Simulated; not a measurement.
# K2MnF4: parallel and opposed starts

Aim: find out whether K2MnF4 carries moments, and which collinear order costs least.

Method: PBE with U = 4 eV on Mn d; plane-wave spin-polarised DFT, collinear, PAW, self-consistent single point; PAW set soft_1.

### Step 1. The structure

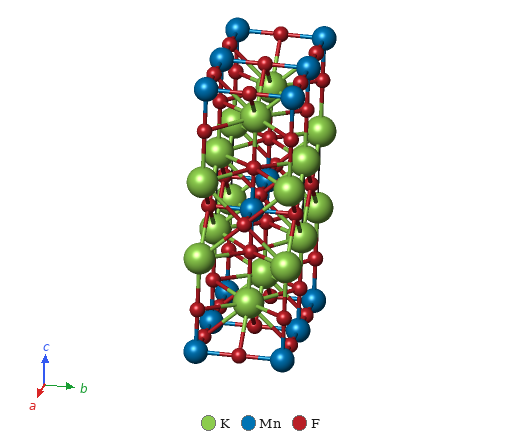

The cell as given, slightly off an axis (potassium green, manganese blue, fluorine red). 2×1×1 cells are drawn. This picture shows the conventional cell, with its axes. Some periodic images of atoms are drawn too.

### Step 2. Order 1, typed as ferro +

The density is converged from the given moments; the state reached depends on that start.

All moments start parallel, the simplest order.

input.yaml reads:

```yaml
crystal:
  lattice:
    - [-2.0772624907, 2.0772624907, 6.6026141414]
    - [2.0772624907, -2.0772624907, 6.6026141414]
    - [2.0772624907, 2.0772624907, -6.6026141414]
  atoms:
    - { symbol: K, position: [0.35459956, 0.35459956, 0.0] }
    - { symbol: K, position: [0.64540044, 0.64540044, 0.0] }
    - { symbol: Mn, position: [0.0, 0.0, 0.0], spin: 4.5 }
    - { symbol: F, position: [0.15976346, 0.15976346, 0.0] }
    - { symbol: F, position: [0.84023654, 0.84023654, 0.0] }
    - { symbol: F, position: [0.5, 0.0, 0.5] }
    - { symbol: F, position: [0.0, 0.5, 0.5] }
magnetization:
  spin_polarized: true
kpoints:
  mp_grid: { grid: [8, 8, 8] }
hamiltonian:
  xc: pbe
  hubbard:
    sites: [{ species: Mn, l: d, u_eff: 4.0 }]
    projectors: ortho-atomic
  pseudopotentials: { kind: paw, paw: { folder: soft_1 } }
scf:
  occupations: { method: fermi_dirac, width: 0.05 }
checkpoint:
  write: ground.run
  compress: false
  write_wavefunctions: false
  write_every: 100000
```

Launch:

```
$ dft run input.yaml --threads 4 --pin off --max-ram 15360MiB --backend cpu --events-out ev --progress --plain --runs-dir out
```

Numbers of over 12 decimals in the logs are rounded to 6 here.

The log of the run:

```text
basis.fft_grid_basis auto: the FFT boxes are laid along the combinations [[1, 0, 1], [0, 1, 1], [0, 0, 1]] of the cell's own vectors, 4.155, 4.155 and 7.227 Å long. The dense box has 30×30×50 points. Along the cell's own vectors, as sized, it would have 50×50×50, 2.78 times as many. Of the 16 symmetry operations that the crystal satisfies within crystal.symmetry.tolerance (time reversal apart; of a slab, those that k [...]
Engine: dft, aarch64-unknown-linux-gnu
Pseudopotentials: kind: paw
Pseudopotential: K, paw, valence charge 9, recommended cutoff 420 eV (normal), soft_1/K.paw
Pseudopotential: Mn, paw, valence charge 15, recommended cutoff 420 eV (normal), soft_1/Mn.paw
Pseudopotential: F, paw, valence charge 7, recommended cutoff 420 eV (normal), soft_1/F.paw
Functional definition: PBE
  parameter kappa = 0.804
  parameter beta = 0.066725
  exchange = pbe_x(kappa = kappa, mu = beta*pi^2/3)
  correlation = pbe_c(beta = beta)
Crystal: 7 atoms, lattice volume = 113.962 Å³
Basis set: ecut = 420 eV, 2195 PW (Γ), FFT grids on a1+a3, a2+a3, a3
Bands: 40, of which v1, the nominal top of the filled ones, is band 31 counted from 1 (30 counted from 0)
Symmetry: 16 space group operations
Space group: I4/mmm (ITA 139), of the structure as read, at distance tolerance 4.8e-5 Å
Magnetic group: BNS 139.531 (UNI 1191), of the structure as read, at distance tolerance 4.8e-5 Å
k-points: 59 of 512
Non-local potential: K, projectors of the file, l = 0: 3, l = 1: 2, l = 2: 2
Non-local potential: Mn, projectors of the file, l = 0: 3, l = 1: 2, l = 2: 3, l = 3: 1
Non-local potential: F, projectors of the file, l = 0: 2, l = 1: 2, l = 2: 1
PAW form: soft (Blöchl's): semilocal exchange-correlation on the pseudo side does not see the compensation charge
PAW one-centre angular grid: K, 110 points (default); XC on 64 Gauss nodes
PAW one-centre angular grid: Mn, 590 points (default); XC on 64 Gauss nodes
PAW one-centre angular grid: F, 110 points (default); XC on 64 Gauss nodes
Initial density: superposition of atomic densities (chi_scale 0.1, normalization cell, long waves kept (reshape's long-wave potential 0.10 eV rms))
Starting moments: Σ|m| = 4.5 μB on 1 of 7 sites
Initial wavefunctions: pseudopotential atomic-orbital guess
Functional: x = pbe(κ = 0.804, μ = 0.219515), c = pbe(β = 0.066725)
SCF iter   1: F=—  HF=-10231.057424 eV  |F-HF|=—  |Δ(HF+E_count)|=         —  Δρ=3.28e-1 (↑1.44e-1 ↓3.28e-1)  dr2=2.36e2  dr2_m=1.28e1  M=2.070 μB ∫|m|=2.072 μB  β_m=0.30  ethr=3.10e-3  ⟨swp⟩=8.6  Hψ=21086  notcnv=0  defer=6
preconditioner: auto → Kerker (q_TF=auto, 2.458 Å⁻¹)  [metal: Δε(μ)=0.002 eV  Ē_g=13.544 eV  σ=0.050 eV  W_gap=0.01  n_scr=32 (ndim 8)  ℏωp=24.3 eV  f_vac=0.048  D(μ)=16.82/eV (n_scr^D=278)]
spin=Collinear: Kerker preconditioning applied to the charge; magnetization (m = ρ↑ − ρ↓) channel mixes plain (no charge-response kernel on spin).
SCF iter   2: F=—  HF=-10215.354588 eV  |F-HF|=—  |Δ(HF+E_count)|=    1.57e1  Δρ=7.37e-2 (↑4.25e-2 ↓7.37e-2)  dr2=5.60e0  dr2_m=1.76e0  M=5.000 μB ∫|m|=5.000 μB  β_m=1.00  ethr=3.10e-3  ⟨swp⟩=5.1  Hψ=16693  notcnv=0  defer=321
SCF iter   3: F=—  HF=-10214.007413 eV  |F-HF|=—  |Δ(HF+E_count)|=    1.35e0  Δρ=2.75e-2 (↑2.21e-2 ↓2.75e-2)  dr2=2.40e0  dr2_m=3.58e-2  M=5.000 μB ∫|m|=5.007 μB  β_m=1.00  ethr=3.10e-3  ⟨swp⟩=3.0  Hψ=10417  notcnv=0  defer=367
SCF iter   4: F=—  HF=-10214.278127 eV  |F-HF|=—  |Δ(HF+E_count)|=   2.71e-1  Δρ=2.07e-2 (↑2.07e-2 ↓1.03e-2)  dr2=8.21e-1  dr2_m=6.34e-2  M=5.000 μB ∫|m|=5.008 μB  β_m=0.30  ethr=3.10e-3  ⟨swp⟩=3.4  Hψ=11288  notcnv=0  defer=384
Mixer restart at iter 4: flushing history
spin-set hold released at iteration 4 (site moments contracting): the magnetisation degrees of freedom join the quasi-Newton model from the next iteration; the mixer history was flushed
SCF iter   5: F=—  HF=-10214.259484 eV  |F-HF|=—  |Δ(HF+E_count)|=   1.86e-2  Δρ=9.32e-3 (↑9.32e-3 ↓5.64e-3)  dr2=3.34e-1  dr2_m=1.49e-2  M=5.000 μB ∫|m|=5.008 μB  β_m=0.48  ethr=1.35e-3  ⟨swp⟩=2.7  Hψ=10175  notcnv=0  defer=354
SCF iter   6: F=—  HF=-10214.435254 eV  |F-HF|=—  |Δ(HF+E_count)|=   1.76e-1  Δρ=3.62e-3 (↑3.45e-3 ↓3.62e-3)  dr2=1.44e-1  dr2_m=3.62e-4  M=5.000 μB ∫|m|=5.008 μB  β_m=0.67  ethr=5.48e-4  ⟨swp⟩=3.4  Hψ=9476  notcnv=0  defer=355
SCF iter   7: F=—  HF=-10214.437213 eV  |F-HF|=—  |Δ(HF+E_count)|=   1.96e-3  Δρ=1.79e-3 (↑1.72e-3 ↓1.79e-3)  dr2=4.21e-2  dr2_m=5.89e-5  M=5.000 μB ∫|m|=5.008 μB  β_m=0.84  ethr=2.36e-4  ⟨swp⟩=3.7  Hψ=7780  notcnv=0  defer=344
SCF iter   8: F=—  HF=-10214.431033 eV  |F-HF|=—  |Δ(HF+E_count)|=   6.18e-3  Δρ=1.28e-3 (↑1.26e-3 ↓1.28e-3)  dr2=1.18e-2  dr2_m=1.31e-4  M=5.000 μB ∫|m|=5.007 μB  β_m=0.77  ethr=6.90e-5  ⟨swp⟩=3.4  Hψ=8460  notcnv=0  defer=334
SCF iter   9: F=—  HF=-10214.427619 eV  |F-HF|=—  |Δ(HF+E_count)|=   3.41e-3  Δρ=3.91e-4 (↑3.68e-4 ↓3.91e-4)  dr2=3.03e-3  dr2_m=1.51e-5  M=5.000 μB ∫|m|=5.007 μB  β_m=0.89  ethr=1.93e-5  ⟨swp⟩=2.3  Hψ=7455  notcnv=0  defer=329
SCF iter  10: F=—  HF=-10214.426866 eV  |F-HF|=—  |Δ(HF+E_count)|=   7.53e-4  Δρ=2.43e-4 (↑2.34e-4 ↓2.43e-4)  dr2=1.01e-3  dr2_m=4.09e-7  M=5.000 μB ∫|m|=5.008 μB  β_m=0.94  ethr=4.96e-6  ⟨swp⟩=1.7  Hψ=5269  notcnv=0  defer=329
SCF iter  11: F=—  HF=-10214.426762 eV  |F-HF|=—  |Δ(HF+E_count)|=   1.03e-4  Δρ=2.42e-4 (↑2.42e-4 ↓2.42e-4)  dr2=2.76e-4  dr2_m=1.89e-6  M=5.000 μB ∫|m|=5.008 μB  β_m=0.88  ethr=1.65e-6  ⟨swp⟩=2.0  Hψ=6988  notcnv=0  defer=329
SCF iter  12: F=—  HF=-10214.426768 eV  |F-HF|=—  |Δ(HF+E_count)|=   5.47e-6  Δρ=1.14e-4 (↑1.14e-4 ↓1.11e-4)  dr2=4.63e-5  dr2_m=5.94e-7  M=5.000 μB ∫|m|=5.008 μB  β_m=0.85  ethr=4.52e-7  ⟨swp⟩=2.1  Hψ=7124  notcnv=0  defer=329
SCF iter  13: F=—  HF=-10214.426789 eV  |F-HF|=—  |Δ(HF+E_count)|=   2.13e-5  Δρ=2.31e-5 (↑2.31e-5 ↓2.31e-5)  dr2=4.24e-6  dr2_m=6.31e-9  M=5.000 μB ∫|m|=5.008 μB  β_m=0.93  ethr=7.59e-8  ⟨swp⟩=2.0  Hψ=7025  notcnv=0  defer=329
SCF iter  14: F=—  HF=-10214.426795 eV  |F-HF|=—  |Δ(HF+E_count)|=   5.81e-6  Δρ=9.85e-6 (↑9.85e-6 ↓8.64e-6)  dr2=5.78e-7  dr2_m=2.95e-9  M=5.000 μB ∫|m|=5.008 μB  β_m=0.92  ethr=6.96e-9  ⟨swp⟩=2.0  Hψ=6711  notcnv=0  defer=329
SCF iter  15: F=—  HF=-10214.426795 eV  |F-HF|=—  |Δ(HF+E_count)|=   1.53e-7  Δρ=1.16e-5 (↑1.16e-5 ↓6.51e-6)  dr2=1.98e-7  dr2_m=1.53e-8  M=5.000 μB ∫|m|=5.008 μB  β_m=0.83  ethr=9.47e-10  ⟨swp⟩=2.0  Hψ=7990  notcnv=0  defer=329
SCF iter  16: F=-10214.426795 eV  HF=-10214.426795 eV  |F-HF|=4.51e-8  |Δ(HF+E_count)|=   9.90e-9  Δρ=2.44e-6 (↑2.44e-6 ↓2.35e-6)  dr2=2.98e-8  dr2_m=1.68e-10  M=5.000 μB ∫|m|=5.008 μB  ethr=1.64e-10  ⟨swp⟩=10.9  Hψ=17842  notcnv=0
SCF 1 converged in 16 iterations: F = -10214.426795 eV  dr2 = 2.98e-8
  greatest PAW one-centre occupation: 1.001 electrons in one spin orbital (limit 2), on the Mn atom at site 2 (counted from 0), in its partial waves of l = 1
SCF converged after 16 iterations
Magnetization: 5.0000 μB (33.0000 up, 28.0000 down)
Absolute magnetization: 5.0076 μB (∫|ρ↑−ρ↓|, with the PAW one-centre terms)
Spin contamination: 0.0039 ħ² per cell (⟨S²⟩ above its minimum at these occupations)
Per-site moments (μB) at R_I (Å): [(0.00112473, 1.061303), (0.00112473, 1.061303), (4.192050, 0.856871), (0.030390, 0.870257), (0.030390, 0.870257), (0.056486, 0.856871), (0.056486, 0.856871)]
Free energy (F): -10214.426795 eV
Harris-Foulkes:  -10214.426795 eV  (|F-HF|=4.51e-8)
Internal energy: -10214.426795 eV  (E = F + TS)
E sigma→0 (E₀):  -10214.426795 eV
Fermi energy:    6.822918 eV
--- Per-component energies (eV) ---
  E_band       = -677.633179
  E_kinetic    = 1616.035026
  E_local      = -7044.124768  (includes V_loc(G=0)·N_el)
  E_nonlocal   = 846.989597
  E_hartree    = 2744.452612
  E_xc         = -687.672817
  E_vxc        = -864.616847  (∫ρ·V_xc dr)
  E_hubbard    = 0.466198  (on-site DFT+U / exact-exchange correction)
  E_vhub       = -9.509922  (the Hubbard potential's part of the band-sum identity)
  E_paw        = -3719.172888  (= ΣΔE_a)
  E_vpaw       = -711.317784  (= ΣTr[D̂ρ^β])
  E_aug_tail   = 0.002879  (compensation charges beyond the density's cutoff)
  E_ewald      = -3971.402635
  E_smearing   = -0.000000  (= −TS)
  E_closure    = -0.000000  (closes the sum)
  Σ components = -10214.426795   (vs F -10214.426795, Δ=0.00e0)
Occupation matrices written to <dir>
```

Wall time 16 s (4 threads of Arm Neoverse V1, shared host); peak memory 0.73 GiB; 61 s of CPU time.

The column dr2 measures how far the density is from self-consistency, as an energy; F and HF (Harris–Foulkes) agree once it is small.

Site moment by atom:

```tsv
atom	site moment (μB)
K1	0.00
K2	0.00
Mn3	4.19
F4	0.03
F5	0.03
F6	0.06
F7	0.06
```

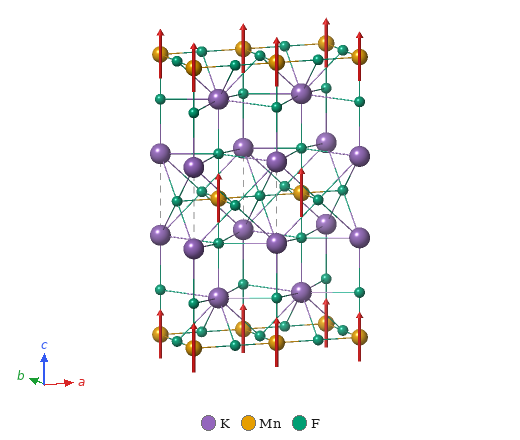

Site moment as arrows, the longest 4.19 μB. Up and down stand for the sign. Arrows give size and sign along the axis of quantisation, drawn up and down the page. 2×1×1 conventional cells are drawn. Some periodic images of atoms are drawn too.

The run ends ferromagnetic, with moments up to 4.19 μB.

### Step 3. Start 2: antiferro q=(0,1/2,0) +−

Wavevectors q are in fractions of the reciprocal vectors of the first cell as typed.

Opposed moments come next; the k mesh has the same density, so that energies compare.

To compare like with like, the orbital state of the lowest run so far is carried over.

The cell is doubled to 14 atoms to hold this order.

input.yaml reads:

```yaml
crystal:
  lattice:
    - [-2.0772624907, 2.0772624907, 6.6026141414]
    - [4.1545249814, -4.1545249814, 13.2052282828]
    - [2.0772624907, 2.0772624907, -6.6026141414]
  atoms:
    - { symbol: K, position: [0.35459956, 0.17729978, 0.0] }
    - { symbol: K, position: [0.35459956, 0.67729978, 0.0] }
    - { symbol: K, position: [0.64540044, 0.32270022, 0.0] }
    - { symbol: K, position: [0.64540044, 0.82270022, 0.0] }
    - { symbol: Mn, position: [0.0, 0.0, 0.0], spin: 4.5 }
    - { symbol: Mn, position: [0.0, 0.5, 0.0], spin: -4.5 }
    - { symbol: F, position: [0.15976346, 0.07988173, 0.0] }
    - { symbol: F, position: [0.15976346, 0.57988173, 0.0] }
    - { symbol: F, position: [0.84023654, 0.42011827, 0.0] }
    - { symbol: F, position: [0.84023654, 0.92011827, 0.0] }
    - { symbol: F, position: [0.5, 0.0, 0.5] }
    - { symbol: F, position: [0.5, 0.5, 0.5] }
    - { symbol: F, position: [0.0, 0.25, 0.5] }
    - { symbol: F, position: [0.0, 0.75, 0.5] }
magnetization:
  spin_polarized: true
kpoints:
  mp_grid: { grid: [8, 4, 8] }
hamiltonian:
  xc: pbe
  hubbard:
    occupation_matrices:
      a2_more:
        matrix:
          - [0.9957, 0.0, 0.0, 0.0, 0.0]
          - [0.0, 0.998, 0.0, 0.0, 0.0]
          - [0.0, 0.0, 0.998, 0.0, 0.0]
          - [0.0, 0.0, 0.0, 0.9947, 0.0]
          - [0.0, 0.0, 0.0, 0.0, 0.998]
      a2_less:
        matrix:
          - [0.0792, 0.0, 0.0, 0.0, 0.0]
          - [0.0, 0.0275, 0.0, 0.0, 0.0]
          - [0.0, 0.0, 0.0275, 0.0, 0.0]
          - [0.0, 0.0, 0.0, 0.0736, 0.0]
          - [0.0, 0.0, 0.0, 0.0, 0.0264]
    sites:
      - { site: 4, l: d, u_eff: 4.0, starting_ns: [{ spin: up, occupation_matrix: a2_more }, { spin: down, occupation_matrix: a2_less }] }
      - { site: 5, l: d, u_eff: 4.0, starting_ns: [{ spin: up, occupation_matrix: a2_less }, { spin: down, occupation_matrix: a2_more }] }
    projectors: ortho-atomic
  pseudopotentials: { kind: paw, paw: { folder: soft_1 } }
scf:
  occupations: { method: fermi_dirac, width: 0.05 }
  lower_state_search: "off"
checkpoint:
  write: ground.run
  compress: false
  write_wavefunctions: false
  write_every: 100000
```

The log of the run:

```text
[...]
Crystal: 14 atoms, lattice volume = 227.923 Å³
Basis set: ecut = 420 eV, 4419 PW (Γ), FFT grids on a1+a3, a2+2a3, a3
Bands: 80, of which v1, the nominal top of the filled ones, is band 61 counted from 1 (60 counted from 0)
Symmetry: 4 space group operations
[...]
k-points: 78 of 256
[...]
Starting moments: Σ|m| = 9 μB on 2 of 14 sites
Starting magnetic order: antiferromagnet; a translation exchanges its spin sublattices: spin-degenerate at every k-point
[...]
SCF iter   1: F=—  HF=-20462.098704 eV  |F-HF|=—  |Δ(HF+E_count)|=         —  Δρ=2.49e-1 (↑2.49e-1 ↓2.49e-1)  dr2=4.64e2  dr2_m=2.40e1  M=0.000 μB ∫|m|=3.861 μB  β_m=0.30  ethr=3.10e-3  ⟨swp⟩=6.4  Hψ=24598  notcnv=0  defer=369
[...]
SCF iter   2: F=—  HF=-20431.779830 eV  |F-HF|=—  |Δ(HF+E_count)|=    3.03e1  Δρ=5.95e-2 (↑5.95e-2 ↓5.95e-2)  dr2=1.10e1  dr2_m=3.49e0  M=0.000 μB ∫|m|=9.809 μB  β_m=1.00  ethr=3.10e-3  ⟨swp⟩=7.6  Hψ=24128  notcnv=0  defer=593
[...]
spin=Collinear: Resta preconditioning applied to the charge; magnetization (m = ρ↑ − ρ↓) channel mixes plain (no charge-response kernel on spin).
SCF iter   3: F=—  HF=-20428.321155 eV  |F-HF|=—  |Δ(HF+E_count)|=    3.46e0  Δρ=2.39e-2 (↑2.39e-2 ↓2.39e-2)  dr2=4.23e0  dr2_m=6.11e-2  M=0.000 μB ∫|m|=9.867 μB  β_m=1.00  ethr=3.10e-3  ⟨swp⟩=4.2  Hψ=13409  notcnv=0  defer=836
[...]
SCF iter  13: F=-20428.877857 eV  HF=-20428.877856 eV  |F-HF|=9.91e-9  |Δ(HF+E_count)|=   4.05e-7  Δρ=9.61e-7 (↑9.61e-7 ↓9.61e-7)  dr2=7.59e-9  dr2_m=3.50e-10  M=0.000 μB ∫|m|=9.881 μB  ethr=8.20e-11  ⟨swp⟩=13.4  Hψ=28261  notcnv=0
SCF 1 converged in 13 iterations: F = -20428.877857 eV  dr2 = 7.59e-9
[...]
SCF converged after 13 iterations
Magnetization: 0.0000 μB (61.0000 up, 61.0000 down)
Absolute magnetization: 9.8837 μB (∫|ρ↑−ρ↓|, with the PAW one-centre terms)
[...]
Per-site moments (μB) at R_I (Å): [(0.000595891, 1.061303), (-0.000595891, 1.061303), (-0.000595891, 1.061303), (0.000595891, 1.061303), (4.184022, 0.856871), (-4.184022, 0.856871), (0.029495, 0.870257), (-0.029495, 0.870257), (-0.029495, 0.870257), (0.029495, 0.870257), (0.055031, 0.856871), (-0.055031, 0.856871), (-2.0962696522776666e-17, 0.856871), (4.354749741551702e-16, 0.856871)]
Free energy (F): -20428.877857 eV
[...]
Internal energy: -20428.877857 eV  (E = F + TS)
E sigma→0 (E₀):  -20428.877857 eV
Fermi energy:    6.722728 eV
[...]
--- Specified on-site occupations, and those of the state reported ---
  electrons in the specified blocks: 10.4372 specified, 10.4510 found
  site 4 (l=d) ↓: largest change of an orbital's occupation 0.0048; electrons 0.2342 specified, 0.2396 found; spectral distance 0.0033
  site 5 (l=d) ↑: largest change of an orbital's occupation 0.0048; electrons 0.2342 specified, 0.2396 found; spectral distance 0.0033
[...]
Occupation matrices written to <dir>
```

Run time: 43 s. Hardware: 4 threads; peak memory 2.2 GiB; 2.8 min of CPU time.

Site moment by atom:

```tsv
atom	site moment (μB)
K1	0.00
K2	0.00
K3	0.00
K4	0.00
Mn5	4.18
Mn6	-4.18
F7	0.03
F8	-0.03
F9	-0.03
F10	0.03
F11	0.06
F12	-0.06
F13	0.00
F14	0.00
```

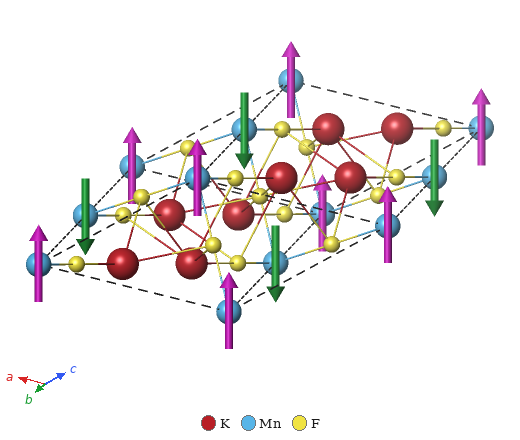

Site moment as arrows, the longest 4.18 μB. Up and down stand for the sign. Arrows give size and sign along the axis of quantisation, drawn up and down the page. The two directions have two colours. Some periodic images of atoms are drawn too.

The run ends antiferromagnetic, with moments up to 4.18 μB, 1.73 meV an atom below the first run in free energy.

(Part 1 of 2 ends here.)

[Logs and program files are shortened in this print: banners, set-up blocks, solver, clock and traceback lines can be left out without a mark of their own.]

[Logs are printed without paths, hosts, clocks, repeated set-up lines and the standing remarks that a program may print on its own settings, such as how far it seeks lower states.]

[Hosts, paths, dates, database ids (printed as entryN), source tags and the programs' standing remarks are cut or masked in the printed files.]

[Where a cell is said to come from a database of computed structures, the database is the Materials Project.]
